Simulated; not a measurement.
# SrAlGe (P-6m2): band structure in Python

Does SrAlGe (P-6m2) have a gap, and where are its band edges? Wanted for SrAlGe (P-6m2): a band structure.

Program: the Python package of the program. Level of theory: DFT PBE, plane waves, PAW. These are calculated values, not measurements.

## 1. The structure

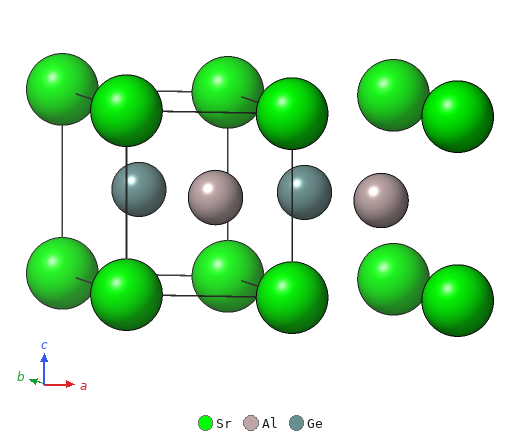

The starting structure, viewed slightly off an axis; strontium green, aluminium light grey, germanium teal. 2×1×1 cells are drawn. Atoms on cell faces are repeated.

The script holds or builds the structure itself.

## 2. The code

Input file run_bands.py:

```python
"""Band structure of SrAlGe."""

from pathlib import Path

import dft as az
from ase.io.cube import read_cube_data
from ase.units import Bohr
import matplotlib.pyplot as plt
import numpy as np

cell = (
    az.Lattice.of((4.296519, 0.0, 0.0), (-2.14826, 3.720895, 0.0), (0.0, 0.0, 4.779022))
    .atom("Sr", (0.0, 0.0, 0.0))
    .atom("Al", (2 / 3, 1 / 3, 0.5))
    .atom("Ge", (1 / 3, 2 / 3, 0.5))
)

# vertices of the path, as fractions of the reciprocal vectors
path = [
    ("G", (0.0, 0.0, 0.0)),
    ("M", (0.5, 0.0, 0.0)),
    ("K", (0.33333, 0.33333, 0.0)),
    ("G", (0.0, 0.0, 0.0)),
    ("A", (0.0, 0.0, 0.5)),
    ("L", (0.5, 0.0, 0.5)),
]
setup = cell.calculation()
setup = setup.functional("PBE")
setup = setup.kpoints(spacing=0.29).occupations("fermi_dirac", width=0.05)
setup = setup.band_structure([point for _, point in path], intervals=10)
setup = setup.scf(extra_bands=10)
setup = setup.density()
setup = setup.output_files(volumetric_format=["cube", "npy"])
setup = setup.band_table()
done = setup.run()
r = done.report

print(f"free energy      {r['free_energy_ev']:.5f} eV")
print(f"per atom         {r['free_energy_ev'] / len(done.lattice.sites):.5f} eV")
print(f"SCF iterations   {r['n_iterations']}  (converged: {r['converged']})")

# cube files hold the density in electrons per cubic bohr
folder = Path(done.write_results("cubes"))
print("".join(open(folder / "rho.cube").readlines()[: 6 + 3]), end="")
values, cube_atoms = read_cube_data(str(folder / "rho.cube"))
print("electrons from the file:", round(values.mean() * cube_atoms.get_volume() / Bohr ** 3, 3))

print("band  energy (eV)  occupation, at k =", r["kpoints_frac"][0])
for band, (e, occ) in enumerate(zip(r["eigenvalues_ev"][0], r["occupations"][0]), start=1):
    print(f"{band:4d} {e:12.4f} {occ:9.4f}")

bands = done.band_structure()
fermi = bands.fermi_energy_ev
reciprocal = 2 * np.pi * np.linalg.inv(done.lattice.cell_ang).T
steps = np.linalg.norm(np.diff(bands.kpoints_frac @ reciprocal, axis=0), axis=1)
distance = np.concatenate([[0], np.cumsum(steps)])
fig, ax = plt.subplots(figsize=(5, 4))
for channel, colour in zip(bands.channels, ("C0", "C3")):
    ax.plot(distance, channel.eigenvalues_ev - fermi, colour, lw=1)
ax.set_xticks(distance[::10], [label for label, _ in path])
ax.set(ylim=(-6, 6), ylabel="E - E_F (eV)", xlim=(0, distance[-1]))
ax.grid(axis="x")
fig.savefig("bands.png", dpi=100)
first = bands.channels[0].eigenvalues_ev - fermi
near = np.argsort(np.abs(first.mean(axis=0)))[:4]
for band in sorted(near):
    print(f"band {band + 1}: {first[:, band].min():.3f} to {first[:, band].max():.3f} eV")
```

## 3. The run

Run with:

```bash
python run_bands.py
```

What it wrote:

```text
DeckWarning: basis.ecutwfc = 420 eV, auto-derived from the records' recommended cutoffs: set by Sr (normal level)
free energy      -8378.11116 eV
per atom         -2792.70372 eV
SCF iterations   7  (converged: True)
dft rho
values in e/bohr^3 (x slowest, z fastest)
    3    0.000000    0.000000    0.000000
   30    0.270641    0.000000    0.000000
   30   -0.135321    0.234382    0.000000
   32    0.000000    0.000000    0.282220
   38   38.000000    0.000000    0.000000    0.000000
   13   13.000000    4.059622    2.343824    4.515521
   32   32.000000   -0.000000    4.687648    4.515521
electrons from the file: 27.0
band  energy (eV)  occupation, at k = [0.0, 0.0, 0.0]
   1     -27.4426    2.0000
   2     -16.2810    2.0000
   3     -16.2810    2.0000
   4     -16.2537    2.0000
   5     -16.2463    2.0000
   6     -16.2463    2.0000
   7      -9.5407    2.0000
   8      -9.4020    2.0000
   9      -9.4020    2.0000
  10      -2.2631    2.0000
  11       6.2741    2.0000
  12       6.7013    2.0000
  13       6.7013    2.0000
  14       7.3554    2.0000
  15       8.5546    0.0000
  16      10.6766    0.0000
  17      10.6766    0.0000
  18      12.1727    0.0000
  19      12.1727    0.0000
  20      12.4817    0.0000
  21      12.5912    0.0000
  22      12.5912    0.0000
  23      13.7839    0.0000
  24      15.9732    0.0000
band 12: -4.175 to -0.912 eV
band 13: -2.348 to -0.912 eV
band 14: -1.144 to 1.077 eV
band 15: 0.595 to 2.121 eV
```

(Warnings from the package without file and line.)

Wall time 7.3 s (1 thread of Intel Xeon Platinum 8488C (Sapphire Rapids), shared host); peak memory 0.5 GiB.

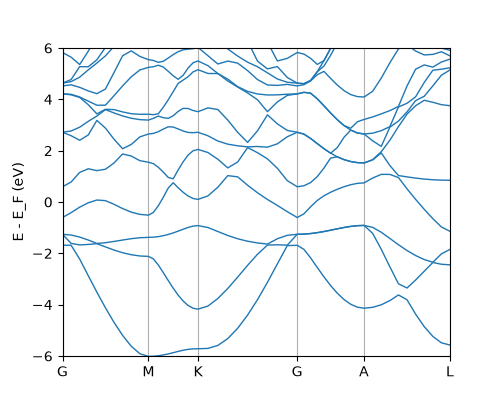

bands.png, as the script drew it.

## 4. Size and end state of the run

The report of the run holds:

```
             item        value
SCF cycles in all            7
  k-points solved           21
      plane waves         1485
            bands           24
valence electrons           27
 free energy (eV)  -8378.11116
 Fermi level (eV)        7.960
```

## 5. Band structure

The run's results hold a band table, bands.tsv.

From bands.tsv, the levels nearest the Fermi level at the path's corners, in eV from the Fermi level:

```
point  band 10  band 11  band 12  band 13  band 14  band 15  band 16  band 17
    Γ   -10.22    -1.69    -1.26    -1.26    -0.60     0.59     2.72     2.72
    M    -8.70    -6.02    -2.12    -1.38    -0.51     1.55     2.65     3.19
    K    -8.46    -5.72    -4.17    -0.92     0.10     2.05     2.72     3.52
    Γ   -10.22    -1.69    -1.26    -1.26    -0.60     0.59     2.72     2.72
    A    -9.73    -4.14    -0.91    -0.91     0.74     1.52     1.52     2.65
    L    -8.74    -5.57    -2.45    -1.85    -1.14     0.85     3.75     5.14
```

## 6. Fields in real space

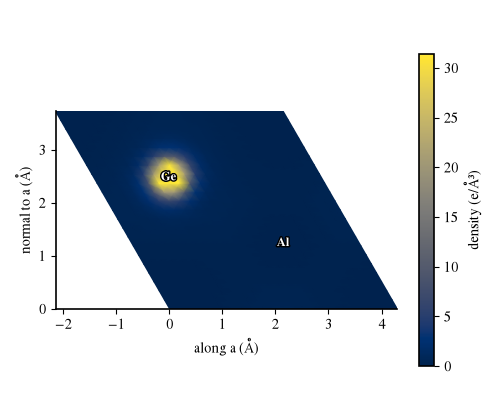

Density in the ab plane at z = 0.500 (fractional), which holds Al and Ge. Only atoms in the plane are labelled; the density scale stops at 31.39 e/Å³. It is the smooth PAW density of the valence electrons, not physical close to the nuclei.

## 7. Again, from the shell

Run from a file, the same calculation prints its log.

Input file input.yaml:

```yaml
crystal:
  lattice:
    - [4.296519, 0.0, 0.0]
    - [-2.14826, 3.720895, 0.0]
    - [0.0, 0.0, 4.779022]
  atoms:
    - { symbol: Sr, position: [0.0, 0.0, 0.0] }
    - { symbol: Al, position: [0.6666666666667, 0.3333333333333, 0.5] }
    - { symbol: Ge, position: [0.3333333333333, 0.6666666666667, 0.5] }
kpoints:
  mp_grid: { kspacing: 0.29 }
  band_path:
    path:
      - [0.0, 0.0, 0.0]
      - [0.5, 0.0, 0.0]
      - [0.33333, 0.33333, 0.0]
      - [0.0, 0.0, 0.0]
      - [0.0, 0.0, 0.5]
      - [0.5, 0.0, 0.5]
    npoints: 10
hamiltonian:
  xc: pbe
scf:
  n_extra_bands: 10
  occupations: { method: fermi_dirac, width: 0.05 }
output:
  write_density: true
  volumetric_format: [cube, npy]
  eigenvalues: true
```

Run with:

```bash
dft run input.yaml --threads 1 --pin off --max-ram 3072MiB --backend cpu --events-out ev --progress --plain --runs-dir out
```

What it wrote, shortened:

```text
Warning: RAYON_NUM_THREADS=1 ignored (pool sized by the plan → 1); use --threads N
scf.n_extra_bands = 10 over 14 filled bands (N_el = 27.0): the run solves 24 bands
[...]
Pseudopotentials: kind: paw
Pseudopotential: Sr, paw, valence charge 10, recommended cutoff 420 eV (normal), Sr.paw
Pseudopotential: Al, paw, valence charge 3, recommended cutoff 420 eV (normal), Al.paw
Pseudopotential: Ge, paw, valence charge 14, recommended cutoff 420 eV (normal), Ge.paw
Functional definition: PBE
[...]
Crystal: 3 atoms, lattice volume = 76.402 Å³
Basis set: ecut = 420 eV, 1485 PW (Γ)
Bands: 24, of which v1, the nominal top of the filled ones, is band 14 counted from 1 (13 counted from 0)
Symmetry: 12 space group operations
Space group: P-6m2 (ITA 187), of the structure as read, at distance tolerance 4.2e-5 Å
k-points: 21 of 180 (time reversal used)
[...]
SCF iter   1: F=—  HF=-8378.115890 eV  |F-HF|=—  |Δ(HF+E_count)|=         —  Δρ=3.04e-3  dr2=1.94e-2  ethr=1.77e-3  ⟨swp⟩=7.4  Hψ=3052  notcnv=0  defer=9
[...]
SCF iter   7: F=-8378.111158 eV  HF=-8378.111158 eV  |F-HF|=2.20e-8  |Δ(HF+E_count)|=   1.85e-7  Δρ=7.08e-6  dr2=6.30e-8  ethr=3.70e-10  ⟨swp⟩=7.0  Hψ=2050  notcnv=0
[...]
NSCF: frozen V_eff on 51 k-points
SCF converged after 7 iterations
Free energy (F): -8378.111158 eV
[...]
E sigma→0 (E₀):  -8378.102013 eV
Entropy (-TS):   -0.018289 eV (-6.096 meV/atom)
Fermi energy:    7.959768 eV
[...]
--- Band table (eV; the first three rows and the last of 21) ---
  k-point 0: bands = ["-27.4426", "-16.2810", "-16.2810", "-16.2537", "-16.2463", "-16.2463", "-9.5407", "-9.4020", "-9.4020", "-2.2631", "6.2741", "6.7013", "6.7013", "7.3554", "8.5546", "10.6766", "10.6766", "12.1727", "12.1727", "12.4817", "12.5912", "12.5912", "13.7839", "15.9732"]
[...]
```

It took 6.3 s on 1 thread of Intel Xeon Platinum 8488C (Sapphire Rapids), shared host; peak memory 0.37 GiB.

Script and command line differ by 0.000 meV in the energy.

## 8. Results

| quantity | value |
| --- | --- |
| free energy | -8378.1112 eV (-2792.7037 eV/atom) |
| bands on the path | cross the Fermi level |

What this shows: Bands cross the Fermi level along the path, so it is a metal at this level. Notes:
- Absolute energies stand on the zero of these potentials, so only differences at equal settings mean something.
- The mesh is modest for a metal, so energies are good to some meV an atom at best, and derived values to several per cent.
- The fields are valence quantities on the plane-wave grid; their values near the nuclei depend on the potentials.
- The structure comes from a database of computed cells and needn't be a stable or known phase.
- Gaps and levels are Kohn-Sham values on a finite set of k-points.
